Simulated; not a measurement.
**YInCu$_{4}$: densities and their changes**

Space group F-43m; the calculation finds a residual pressure of about 4 GPa at this fixed cell. The cell comes from a database of computed structures, not from a measurement.

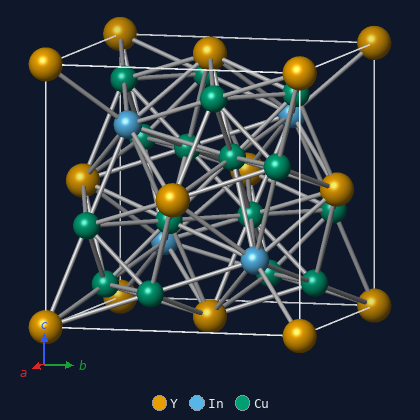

The conventional cell.

```
CELL_PARAMETERS angstrom
7.17792 0.00000 0.00000
0.00000 0.00000 -7.17792
0.00000 7.17792 0.00000
ATOMIC_POSITIONS crystal
Y 0.50000 0.50000 0.00000
Y 0.00000 0.50000 0.50000
Y 0.00000 0.00000 0.00000
Y 0.50000 0.00000 0.50000
In 0.75000 0.75000 0.25000
In 0.25000 0.75000 0.75000
In 0.25000 0.25000 0.25000
In 0.75000 0.25000 0.75000
Cu 0.37533 0.62467 0.37533
Cu 0.87533 0.62467 0.87533
Cu 0.87533 0.12467 0.37533
Cu 0.37533 0.12467 0.87533
Cu 0.37533 0.87533 0.12467
Cu 0.87533 0.87533 0.62467
Cu 0.87533 0.37533 0.12467
Cu 0.37533 0.37533 0.62467
Cu 0.12467 0.62467 0.12467
Cu 0.62467 0.62467 0.62467
Cu 0.62467 0.12467 0.12467
Cu 0.12467 0.12467 0.62467
Cu 0.12467 0.87533 0.37533
Cu 0.62467 0.87533 0.87533
Cu 0.62467 0.37533 0.37533
Cu 0.12467 0.37533 0.87533
```

Theory: DFT PBE, scalar-relativistic, plane waves, PAW.

Core electrons are frozen (PAW), so the maps are meaningful between the atoms, not at the nuclei.

## 1. Bonding charge

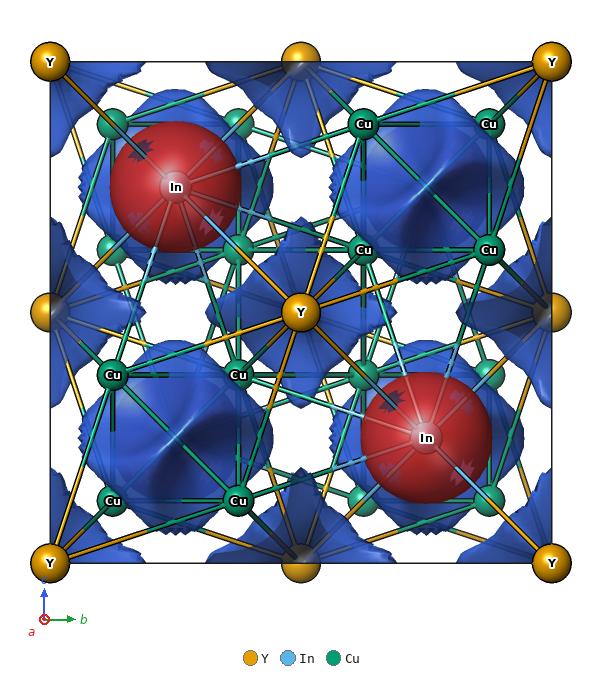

Density of the crystal less the sum of free-atom densities: blue surfaces at +0.04 and red ones at −0.04 e/Å³, in the conventional cell seen along the a axis (the regions close to the nuclei are left out). Cores are masked to 1.0 Å (Y), 0.9 Å (In) and 0.9 Å (Cu).

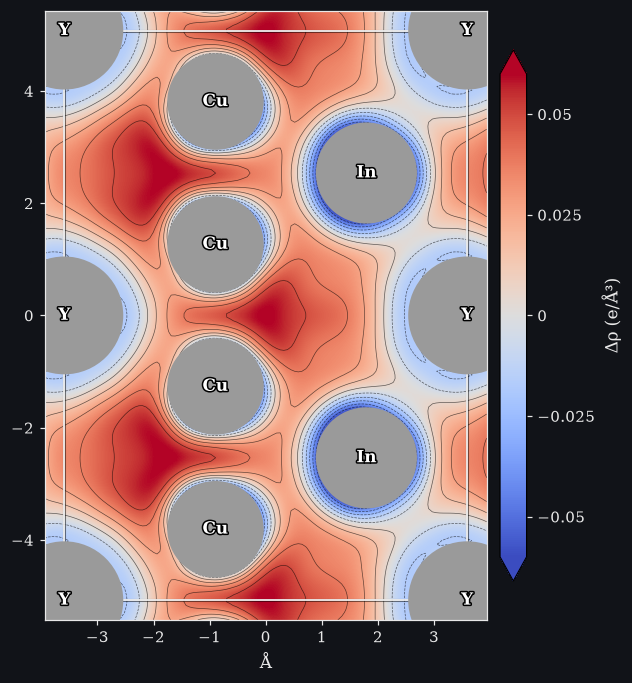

Also shown: a map on the (110) plane of the conventional cell, with grey discs over the atomic cores.

Where does charge go when the atoms form this crystal?

Cu–Cu (2.53 Å): Δρ is +0.05 e/Å³ at the midpoint.
- Cu–In (2.98 Å): Δρ is +0.02 e/Å³ at the midpoint.
- Cu–Y (2.98 Å): Δρ is +0.010 e/Å³ at the midpoint.
- In–Y (3.11 Å): Δρ is about zero at the midpoint.
- Over the whole cell, outside the masked cores, the largest gain, 0.06 e/Å³, lies 1.6 Å from a copper nucleus, and the largest loss lies at the edge of the masked core of In.
- The rearranged charge, half the integral of |Δρ|, is about 0.24 e an atom.

## 2. Taking out a sublattice

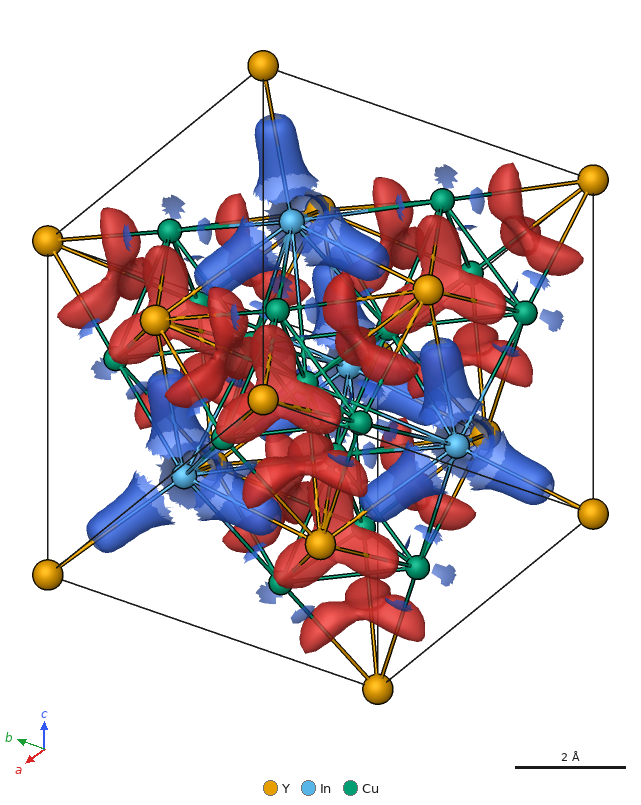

Density of the crystal less the densities of its Cu sublattice and of the rest (Y and In), each computed alone with the atoms in place (the rest without spin, the Cu sublattice with): red surfaces at +0.03 and blue ones at −0.03 e/Å³, in the conventional cell seen at an oblique angle (the regions close to the nuclei are left out). Cores are masked to 1.0 Å (Y), 0.9 Å (In) and 0.9 Å (Cu).

What does the difference density show?

Over the whole cell, outside the masked cores, the largest gain, 0.04 e/Å³, lies 1.2 Å from a copper nucleus and 1.8 Å from an yttrium one, and the largest loss, 0.04 e/Å³, lies 1.3 Å from an yttrium nucleus and 1.8 Å from an indium one.
- About 0.2 e is rearranged for each Cu atom.
- By Bader's partition Cu carries −0.36 e, so it takes electrons from the rest. Among metals such charges hang on how the charge between the atoms is shared out.

How much energy binds the Cu sublattice to the rest, with both frozen?

E(crystal) − E(Cu sublattice) − E(rest) is −1.5 eV for each Cu atom (negative: bound). The references are the frozen sublattices, not the elements, so this isn't a formation energy. A moment in a sublattice run without spin would make it less negative.

## 3. Change of volume

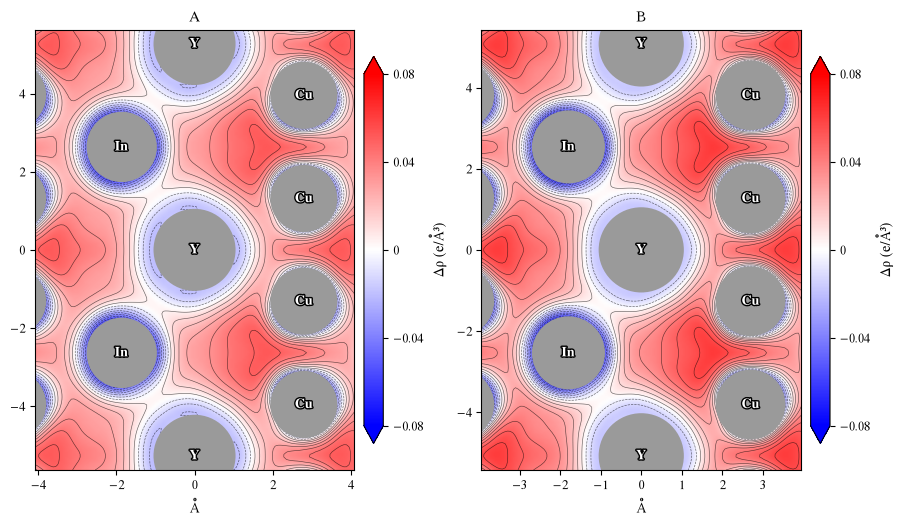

YInCu$_{4}$: deformation density on the (011) plane of the conventional cell at two volumes, with the same fractional coordinates and one colour scale. Grey discs cover the cores.

How do the two volumes compare, and how does the bonding charge respond?

A is the larger cell: A has 112 % of the volume of B.
From B to A, Cu–Cu goes from 2.53 to 2.63 Å, and Δρ at its midpoint from +0.05 to +0.04 e/Å³.
From B to A, Cu–In goes from 2.98 to 3.09 Å, and Δρ at its midpoint from +0.024 to +0.021 e/Å³.
From B to A, Cu–Y goes from 2.98 to 3.09 Å, and Δρ at its midpoint from +0.010 to +0.008 e/Å³.
The pressure is 3.6 GPa in B and −6.8 GPa in A.
The rearranged charge is 0.24 e an atom in B and 0.23 e in A.

## 4. Putting it together

The two pressures give a mean stiffness −ΔP/Δln V of about 92 GPa over this range, with the atoms held at their fractional positions.

Run times: 44 s (base cell), 13 s (the rest), 56 s (sublattice Cu) and 37 s (scaled cell), on 2 threads of Arm Neoverse N1, with other jobs on the host.
